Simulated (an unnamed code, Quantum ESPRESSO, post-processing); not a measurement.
# Screening and band shifts of honeycomb PbTe, 1 layer, part 5 of 6

Aim: how honeycomb PbTe, 1 layer screens a field along its normal, and what the field does to its bands.

Quantum ESPRESSO 7.5; plane-wave DFT, vdW-DF-cx, GBRV ultrasoft pseudopotentials made under PBE; geometry and cross-check by the unnamed code with PAW datasets.

So far. Step 11 (Ground state: field -0.2 V/Å): The dipole goes from 0.1241 to 0.0423 e Å, 0.4086 e Å per V/Å. Step 12 (Electrostatic potential): The slope in the vacuum is -0.199 eV/Å for an applied -0.20 V/Å, as it should be.

## (13) Band structure: field -0.2 V/Å

f3.bands.in

```
&control
  prefix = 'f3.bands'
  outdir = './out'
  pseudo_dir = './pseudo'
  calculation = 'bands'
  tefield = .true.
  dipfield = .true.
/
&system
  ibrav = 0
  nat = 2
  ntyp = 2
  ecutwfc = 40
  ecutrho = 200
  input_dft = 'vdw-df-cx'
  occupations = 'smearing'
  smearing = 'fd'
  degauss = 0.004
  edir = 3
  emaxpos = 0.97
  eopreg = 0.04
  eamp = -0.00388938
  nbnd = 16
/
&electrons
  conv_thr = 1e-07
  mixing_beta = 0.4
  electron_maxstep = 120
  mixing_mode = 'local-TF'
/
ATOMIC_SPECIES
  Te  127.6000  te_pbe_v1.uspp.F.UPF
  Pb  207.2000  pb_pbe_v1.uspp.F.UPF
CELL_PARAMETERS angstrom
  4.33985851211614 0.00000000000000 0.00000000000000
  -2.16992925605807 3.75842772032271 -0.00000000000000
  0.00000000000000 0.00000000000000 18.70000000000000
ATOMIC_POSITIONS crystal
  Te  0.666666666667 0.333333333333 0.455019670102
  Pb  0.333333333333 0.666666666667 0.544980329898
K_POINTS crystal_b
4
  0.0000000000 0.0000000000 0.0000000000 14
  0.5000000000 0.0000000000 0.0000000000 14
  0.3333333333 0.3333333333 0.0000000000 14
  0.0000000000 0.0000000000 0.0000000000 1
```

The run is started by

```console
$ cp -r out/f3.save out/f3.bands.save
$ cp out/f3.xml out/f3.bands.xml
$ OMP_NUM_THREADS=1 mpirun -n 4 pw.x -nk 4 -in f3.bands.in > f3.bands.out
```

Numbers of over 12 decimals in the logs are rounded to 6 here.

Log:

```text
[banner, memory and clock lines left out]
Program PWSCF v.7.5 starts
[citation notice left out]

[...]
bravais-lattice index     =            0
     lattice parameter (alat)  =       8.2011  a.u.
     unit-cell volume          =    2058.3536 (a.u.)^3
     number of atoms/cell      =            2
     number of atomic types    =            2
     number of electrons       =        20.00
     number of Kohn-Sham states=           16
     kinetic-energy cutoff     =      40.0000  Ry
     charge density cutoff     =     200.0000  Ry
     Exchange-correlation= VDW-DF-CX
                           (   1   4  27   0   1   0   0)

[...]
PseudoPot. # 1 for Te read from file:
     ./pseudo/te_pbe_v1.uspp.F.UPF
     Pseudo is Ultrasoft + core correction, Zval =  6.0
     Generated by new atomic code, or converted to UPF format
     Using radial grid of  891 points,  5 beta functions with:
                l(1) =   0
                l(2) =   0
                l(3) =   1
                l(4) =   1
                l(5) =   2
     Q(r) pseudized with  6 coefficients,  rinner =    1.800   1.800   1.800
                                                       1.800   1.800

     PseudoPot. # 2 for Pb read from file:
     ./pseudo/pb_pbe_v1.uspp.F.UPF
     Pseudo is Ultrasoft + core correction, Zval = 14.0
     Generated by new atomic code, or converted to UPF format
     Using radial grid of  899 points,  6 beta functions with:
                l(1) =   0
                l(2) =   0
                l(3) =   1
                l(4) =   1
                l(5) =   2
                l(6) =   2
     Q(r) pseudized with  6 coefficients,  rinner =    1.000   1.000   1.000
                                                       1.000   1.000

     atomic species   valence    mass     pseudopotential
     Te                6.00   127.60000     Te( 1.00)
     Pb               14.00   207.20000     Pb( 1.00)

     No symmetry found

[...]
number of k points=    43  Fermi-Dirac smearing, width (Ry)=  0.0040
[...]
Dense  grid:    98367 G-vectors     FFT dimensions: (  40,  40, 160)

     Smooth grid:    70523 G-vectors     FFT dimensions: (  36,  36, 144)

     Check: negative core charge=   -0.000003

     The potential is recalculated from file :
     ./out/f3.bands.save/charge-density

     negative rho (up, down):  1.895E-02 0.000E+00

     %%%%%%%%%%%%%%%%%%%%%%%%%%%%%%%%%%%%%%%%%%%%%%%%%%%%%%%%%%%%%%%%%%%%%%%%
     %                                                                      %
     % You are using vdW-DF, which was implemented by the Thonhauser group. %
     % possible and the two reviews that describe the various versions:     %
     %                                                                      %
     %                                                                      %
     % If you are calculating stress with vdW-DF, please also cite:         %
     %                                                                      %
     %                                                                      %
     %%%%%%%%%%%%%%%%%%%%%%%%%%%%%%%%%%%%%%%%%%%%%%%%%%%%%%%%%%%%%%%%%%%%%%%%

     %%%%%%%%%%%%%%%%%%%%%%%%%%%%%%%%%%%%%%%%%%%%%%%%%%%%%%%%%%%%%%%%%%%%%%%%
     %                                                                      %
     %  vdW-DF NEWS:                                                        %
     %                                                                      %
     %  * vdW-DF3 is now available. DOI: 10.1021/acs.jctc.0c00471           %
     %    use with input_dft = 'vdW-DF3-opt1' or 'vdW-DF3-opt2'             %
     %                                                                      %
     %  * Unscreened and range-separated hybrid vdW-DF-cx functionals       %
     %    DOI: 10.1063/1.4986522 and 10.1088/1361-648X/ac2ad2               %
     %    use with input_dft = 'vdW-DF-cx0'    and 'vdW-DF-ahcx'            %
     %  * Unscreened and range-separated hybrid vdW-DF2-b86r functionals    %
     %    DOI: 10.1063/1.4986522 and DOI: 10.1103/PhysRevX.12.041003        %
     %    use with input_dft = 'vdW-DF2-br0' and 'vdW-DF2-ahbr'             %
     %                                                                      %
     %%%%%%%%%%%%%%%%%%%%%%%%%%%%%%%%%%%%%%%%%%%%%%%%%%%%%%%%%%%%%%%%%%%%%%%%

     Adding external electric field

     Computed dipole along edir(3) :
        Dipole                0.0800 Ry au,          0.2034 Debye
        Dipole field          0.0005 Ry au,

        E field amplitude [Ha a.u.]: -3.8894E-03
        Potential amp.       -0.2970 Ry
        Total length         33.9244 bohr

     Starting wfcs are   13 randomized atomic wfcs +    3 random wfcs

     Band Structure Calculation
     Davidson diagonalization with overlap

     ethr =  5.00E-10,  avg # of iterations =101.3

     End of band structure calculation

          k = 0.0000 0.0000 0.0000 (  8849 PWs)   bands (ev):

   -18.7134 -18.7134 -18.6662 -18.6662 -18.6623 -13.5041  -9.0451  -2.7510
    -2.5142  -2.5142  -1.0054   0.4500   1.1098   1.1098   1.8610   2.6945

          k = 0.0357 0.0206 0.0000 (  8833 PWs)   bands (ev):

   -18.7138 -18.7130 -18.6665 -18.6662 -18.6619 -13.4936  -9.0479  -2.7818
    -2.5796  -2.5327  -0.9276   0.4680   1.0633   1.1261   1.8786   2.7161

[...]
```

Band numbers count within the set of bands kept for display. Electronic bands along the path, in eV, zero at the highest filled level of the SCF mesh; v1 is the highest filled band, c1 the lowest empty one:

```
point     v4     v3     v2     v1    c1    c2    c3    c4
    Γ  -6.53  -0.24   0.00   0.00  1.51  2.96  3.62  3.62
    M  -7.42  -2.27  -1.06  -0.98  2.13  3.05  4.02  5.20
    K  -7.56  -2.52  -1.46  -1.11  2.24  3.62  3.92  6.14
    Γ  -6.53  -0.24   0.00   0.00  1.51  2.96  3.62  3.62
```

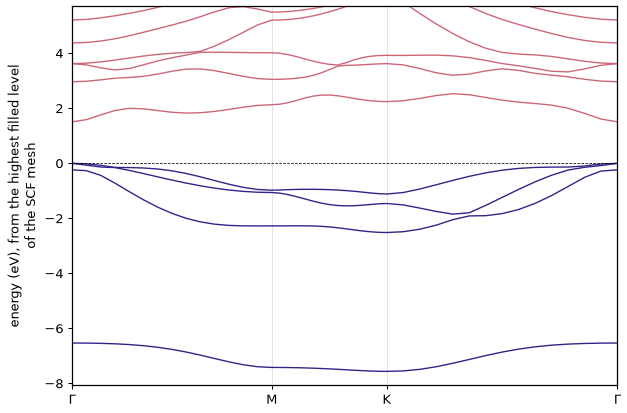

Electronic bands along the path; lines of filled and empty bands in two colours.

Upper empty bands that drop with the field can be states of the vacuum, held by the sawtooth; they depend on the cell's width.

Along this path the valence top lies at Γ and the conduction bottom at Γ.

## (14) Valence density

The density shows how far the electrons spill into the vacuum.

f0.rho.in

```
&inputpp
  prefix = 'f0'
  outdir = './out'
  filplot = 'f0.rho.dat'
  plot_num = 0
/
```

The run is started by

```console
$ OMP_NUM_THREADS=1 mpirun -n 4 pp.x -in f0.rho.in > f0.rho.out
```

Log:

```text
[banner, memory and clock lines left out]
Program POST-PROC v.7.5 starts

          URL

     ./out/f0.save/

     IMPORTANT: XC functional enforced from input :
     Exchange-correlation= VDW-DF-CX
                           (   1   4  27   0   1   0   0)
     Any further DFT definition will be discarded
     Please, verify this is what you really want

     Check: negative core charge=   -0.000003

     negative rho (up, down):  1.900E-02 0.000E+00

     %%%%%%%%%%%%%%%%%%%%%%%%%%%%%%%%%%%%%%%%%%%%%%%%%%%%%%%%%%%%%%%%%%%%%%%%
     %                                                                      %
     % You are using vdW-DF, which was implemented by the Thonhauser group. %
     % possible and the two reviews that describe the various versions:     %
     %                                                                      %
     %                                                                      %
     % If you are calculating stress with vdW-DF, please also cite:         %
     %                                                                      %
     %                                                                      %
     %%%%%%%%%%%%%%%%%%%%%%%%%%%%%%%%%%%%%%%%%%%%%%%%%%%%%%%%%%%%%%%%%%%%%%%%

     %%%%%%%%%%%%%%%%%%%%%%%%%%%%%%%%%%%%%%%%%%%%%%%%%%%%%%%%%%%%%%%%%%%%%%%%
     %                                                                      %
     %  vdW-DF NEWS:                                                        %
     %                                                                      %
     %  * vdW-DF3 is now available. DOI: 10.1021/acs.jctc.0c00471           %
     %    use with input_dft = 'vdW-DF3-opt1' or 'vdW-DF3-opt2'             %
     %                                                                      %
     %  * Unscreened and range-separated hybrid vdW-DF-cx functionals       %
     %    DOI: 10.1063/1.4986522 and 10.1088/1361-648X/ac2ad2               %
     %    use with input_dft = 'vdW-DF-cx0'    and 'vdW-DF-ahcx'            %
     %  * Unscreened and range-separated hybrid vdW-DF2-b86r functionals    %
     %    DOI: 10.1063/1.4986522 and DOI: 10.1103/PhysRevX.12.041003        %
     %    use with input_dft = 'vdW-DF2-br0' and 'vdW-DF2-ahbr'             %
     %                                                                      %
     %%%%%%%%%%%%%%%%%%%%%%%%%%%%%%%%%%%%%%%%%%%%%%%%%%%%%%%%%%%%%%%%%%%%%%%%

     Adding external electric field

     Computed dipole along edir(3) :
        Dipole                0.2344 Ry au,          0.5959 Debye
        Dipole field          0.0014 Ry au,

        Potential amp.       -0.0971 Ry
        Total length         33.9244 bohr

     Calling punch_plot, plot_num =   0
     Writing data to file  f0.rho.dat
     Message from routine chdens:
     namelist plot not found or invalid, exiting

Note: The following floating-point exceptions are signalling: IEEE_UNDERFLOW_FLAG
Note: The following floating-point exceptions are signalling: IEEE_UNDERFLOW_FLAG
Note: The following floating-point exceptions are signalling: IEEE_UNDERFLOW_FLAG
Note: The following floating-point exceptions are signalling: IEEE_UNDERFLOW_FLAG
```

Read from the output:

| Item | Value |
| --- | --- |
| electrons by integration | 20.00 e |

Mean over planes. Valence density, planar mean against z:

```
z (Å)  valence density, planar mean (e/Å³)
    4                               1.1e-5
    6                              0.00190
    8                                0.160
   10                                0.630
   12                               0.0122
   14                               1.3e-4
   16                                    0
```

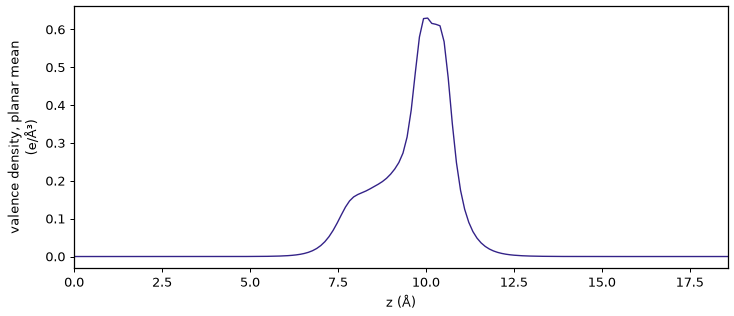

Valence density, planar mean against z.

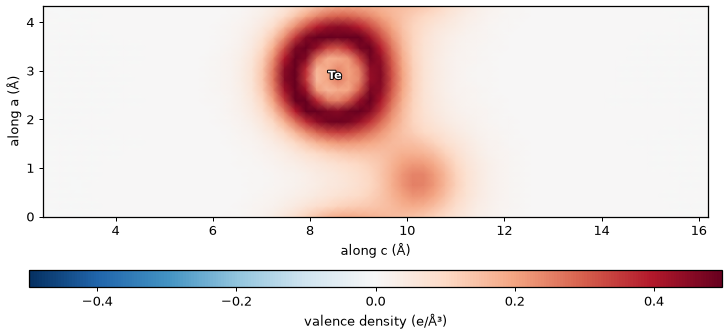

Valence density in the ca plane at fractional y = 0.333, with atoms of Te within 0.2 Å of it. It is the smooth field of the valence electrons, not physical close to the nuclei. The far vacuum is left out of the map.

The density integrates to 20.000 electrons, as the 20 of the input ask.

## (15) Valence density

f2.rho.in

```
&inputpp
  prefix = 'f2'
  outdir = './out'
  filplot = 'f2.rho.dat'
  plot_num = 0
/
```

The run is started by

```console
$ OMP_NUM_THREADS=1 mpirun -n 4 pp.x -in f2.rho.in > f2.rho.out
```

## (16) Charge moved by a field of 0.2 V/Å

Read from the output:

| Item | Value |
| --- | --- |
| largest charge moved across a plane | 0.001152 e/Å² |
| dipole step | -0.8968 eV |

The planar mean by z:

| z (Å) | planar mean (e/Å³) |
| --- | --- |
| 1 | 1.2e-8 |
| 2 | 8.3e-8 |
| 3 | 5.8e-7 |
| 4 | 4.1e-6 |
| 5 | 2.7e-5 |
| 6 | 1.3e-4 |
| 7 | 5.4e-4 |
| 8 | 3.2e-4 |
| 9 | 8.4e-5 |
| 10 | -1.4e-4 |
| 11 | -4.4e-4 |
| 12 | -4.4e-4 |
| 13 | -1.2e-4 |
| 14 | -2.7e-5 |
| 15 | -5.0e-6 |
| 16 | -8.3e-7 |
| 17 | -1.3e-7 |
| 18 | -1.6e-8 |

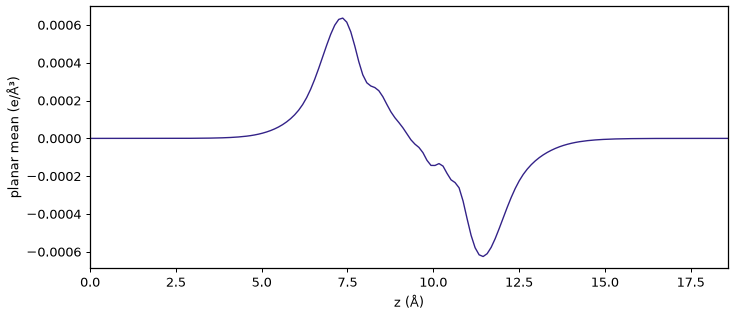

Planar mean against z.

Table of running integral, electrons below z by z:

```csv
z (Å),"running integral, electrons below z (e/Å²)"
2,4.6e-8
4,2.3e-6
6,9.0e-5
8,9.4e-4
10,0.00109
12,3.0e-4
14,1.4e-5
16,3.9e-7
18,4.7e-9
```

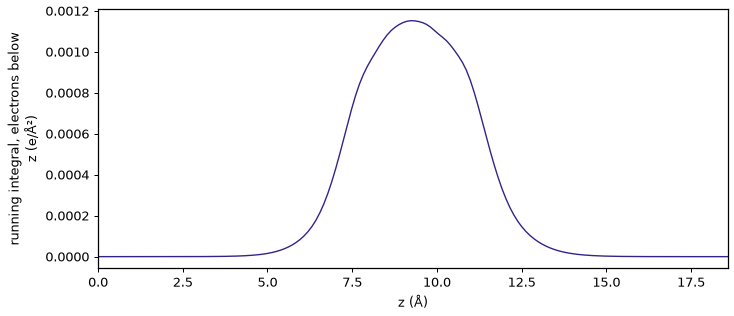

Running integral, electrons below z against z.

## (17) Polarisability from the dipole between 0 and 0.1 V/A

This step gave:

```
change of slope in the vacuum : 0.09991 eV/Å
polarisability a cell         : 5.833 Å³
sheet polarisability 4πα/A    : 4.494 Å
```

Change of the potential energy, second field less first against z:

| z (Å) | change of the potential energy, second field less first (eV) |
| --- | --- |
| 0 | -0.365 |
| 2 | -0.520 |
| 4 | -0.321 |
| 6 | -0.124 |
| 8 | -0.00357 |
| 10 | -0.00173 |
| 12 | 0.0516 |
| 14 | 0.231 |
| 16 | 0.431 |
| 18 | 0.631 |

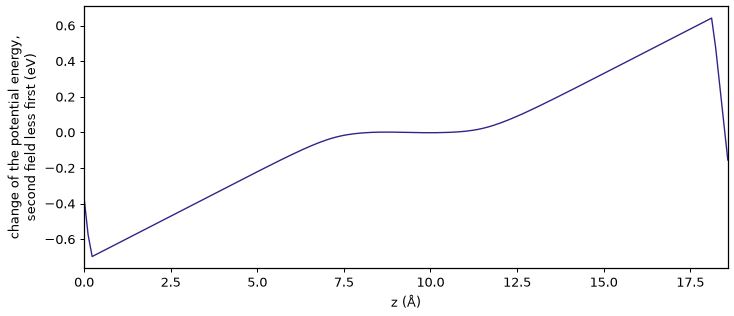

Change of the potential energy, second field less first, plotted against z.

## (18) Dipole against field

The dipole along the normal, dipole moment by applied field:

```csv
applied field (V/Å),"dipole along the normal, dipole moment (e·Å)"
-0.200,0.0423
0.000,0.124
0.100,0.165
0.200,0.205
```

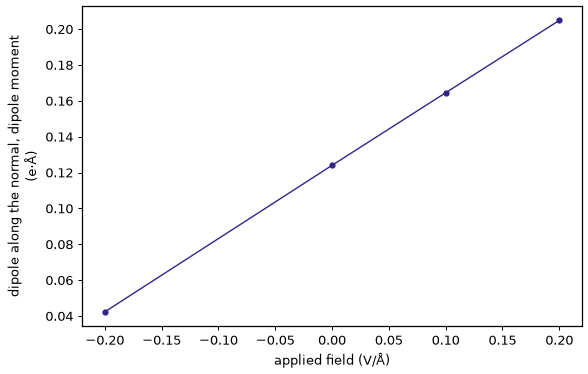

Dipole along the normal, dipole moment against applied field.

## (19) Cross-check with the unnamed code: field 0.1 V/Å

A second code with its own PAW datasets, on the same atoms.

Level of this step: plane-wave DFT, PBE, unnamed-code PAW (unnamed code).

input.yaml

```yaml
crystal:
  lattice:
    - [4.3398585121, 0.0, 0.0]
    - [-2.1699292561, 3.7584277203, 0.0]
    - [0.0, 0.0, 18.7]
  atoms:
    - { symbol: Te, position: [0.6666666667, 0.3333333333, 0.4550196701] }
    - { symbol: Pb, position: [0.3333333333, 0.6666666667, 0.5449803299] }
kpoints:
  mp_grid: { grid: [6, 6, 1] }
hamiltonian:
  xc: pbe
scf:
  occupations: { method: fermi_dirac, width: 0.054 }
  convergence: { dr2_threshold: 1.0e-09 }
efield:
  axis: 3
  dipole_correction: true
  ramp_position: 0.97
  ramp_width: 0.04
  amplitude: 0.1
output:
  write_potential: true
  write_density: true
  volumetric_format: npy
```

The run is started by

```console
$ dft run input.yaml --threads 4 --pin off --max-ram 8192MiB --backend cpu --events-out ev --progress --plain --runs-dir out
```

Log:

```text
[...]
Crystal: 2 atoms, lattice volume = 305.017 Å³
Basis set: ecut = 420 eV, 5997 PW (Γ)
Bands: 19, of which v1, the nominal top of the filled ones, is band 15 counted from 1 (14 counted from 0)
Symmetry: 6 space group operations
[...]
k-points: 7 of 36 (time reversal used)
[...]
SCF iter   1: F=—  HF=-18887.017912 eV  |F-HF|=—  |Δ(HF+E_count)|=         —  Δρ=9.72e-3  dr2=1.34e0  ethr=3.10e-3  p=0.038 e·Å  D=2.25e-2 V/Å  ΔV_dip=-0.42 eV  dr2_dipole=2.37e-1  V_vac-E_F(+/−)=5.48/4.17 eV  ⟨swp⟩=7.7  Hψ=836  notcnv=0
[...]
SCF iter  10: F=-18886.783017 eV  HF=-18886.783017 eV  |F-HF|=1.89e-10  |Δ(HF+E_count)|=  5.93e-10  Δρ=2.71e-7  dr2=2.09e-10  ethr=3.33e-12  p=0.165 e·Å  D=9.80e-2 V/Å  ΔV_dip=-1.83 eV  dr2_dipole=4.80e-13  V_vac-E_F(+/−)=4.06/4.16 eV  ⟨swp⟩=3.1  Hψ=453  notcnv=0
SCF 1 converged in 10 iterations: F = -18886.783017 eV  dr2 = 2.09e-10
[...]
SCF converged after 10 iterations
Free energy (F): -18886.783017 eV
[...]
Internal energy: -18886.783017 eV  (E = F + TS)
E sigma→0 (E₀):  -18886.783017 eV
Entropy (-TS):   -0.000000 eV (-0.000 meV/atom)
Fermi energy:    -1.234955 eV
Dipole field:    D = 0.098026 V/Å  (p = 0.165236 e·Å, saw-weighted, corrected)
Work function:   not extracted (applied field tilts the vacuum); planar V_es + V_field profile in the machine report
[...]
--- Band table (eV; the first three rows and the last of 7) ---
  k-point 0: bands = [... 11 lower, -8.5542, -2.3172, -2.0750, -2.0750, -0.4408, 1.5970, 1.5970, 2.3444]
  k-point 1: bands = [... 11 lower, -8.6295, -3.3111, -2.4054, -2.2272, 0.0385, 1.3564, 1.8468, 2.6902]
  k-point 2: bands = [... 11 lower, -9.0165, -4.2475, -2.9207, -2.6099, -0.1779, 1.4612, 2.0118, 3.3433]
  k-point 6: bands = [... 11 lower, -9.5460, -4.5967, -3.5652, -3.1680, 0.1760, 1.5904, 1.9657, 4.7975]
```

Wall time 3.1 s (4 threads); peak memory 0.53 GiB.

This step gave:

```
free energy             : -18886.7830 eV
Fermi energy            : -1.235 eV
gap by band count       : 1.634 eV
dipole along the normal : 0.1652 e·Å
```

At 0.1 V/Å the unnamed code's dipole is 0.1652 e Å against 0.1645 from pw.x, under another functional.

## (20) The same in the unnamed code: field -0.1 V/Å

input.yaml is the input of step 19 with these lines changed:

```diff
@@ -20,3 +20,3 @@
   ramp_width: 0.04
-  amplitude: 0.1
+  amplitude: -0.1
 output:
```

Log:

```text
[...]
Crystal: 2 atoms, lattice volume = 305.017 Å³
Basis set: ecut = 420 eV, 5997 PW (Γ)
Bands: 19, of which v1, the nominal top of the filled ones, is band 15 counted from 1 (14 counted from 0)
Symmetry: 6 space group operations
[...]
k-points: 7 of 36 (time reversal used)
[...]
--- Band table (eV; the first three rows and the last of 7) ---
  k-point 0: bands = [... 11 lower, -8.6040, -2.3534, -2.1195, -2.1195, -0.5398, 1.5464, 1.5464, 1.7623]
  k-point 1: bands = [... 11 lower, -8.6793, -3.3513, -2.4501, -2.2745, -0.0540, 1.2831, 1.7953, 2.1227]
  k-point 2: bands = [... 11 lower, -9.0658, -4.2906, -2.9657, -2.6527, -0.2474, 1.3813, 1.9595, 2.8447]
  k-point 6: bands = [... 11 lower, -9.5954, -4.6417, -3.6011, -3.2195, 0.1191, 1.5235, 1.8814, 4.5541]
[key lines of the parts left out:]
SCF converged after 10 iterations
Free energy (F): -18886.758039 eV
Fermi energy:    -1.306388 eV
Dipole field:    D = 0.050069 V/Å  (p = 0.084398 e·Å, saw-weighted, corrected)
```

The job ended after 3 s (4 threads; peak memory 0.53 GiB; 11 s of CPU time).

This step gave:

| Item | Value |
| --- | --- |
| free energy | -18886.7580 eV |
| Fermi energy | -1.306 eV |
| gap by band count | 1.580 eV |
| dipole along the normal | 0.08440 e·Å |

## (21) Dipole against field, the unnamed code

The dipole along the normal, dipole moment by applied field:

```csv
applied field (V/Å),"dipole along the normal, dipole moment (e·Å)"
-0.1000,0.0844
0.0000,0.125
0.1000,0.165
```

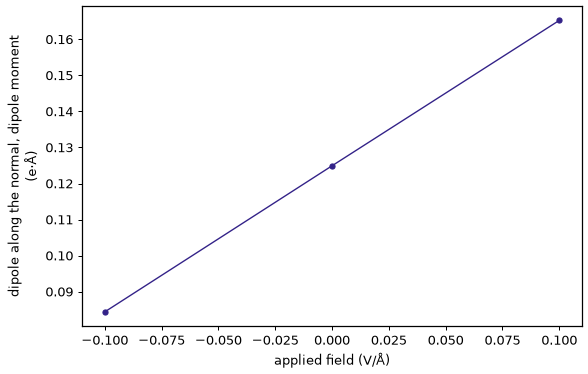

Dipole along the normal, dipole moment against applied field.

(Part 5 of 6 ends here.)

[Logs are printed without paths, hosts, clocks, repeated set-up lines and the standing remarks that a program may print on its own settings, such as how far it seeks lower states.]

[Hosts, paths, dates, database ids (printed as entryN), source tags and the programs' standing remarks are cut or masked in the printed files.]

[Maps of the electrostatic potential energy from the unnamed code leave out the sawtooth potential of an applied field or a dipole correction, so their vacuum need not be flat; planar profiles and work functions include it.]
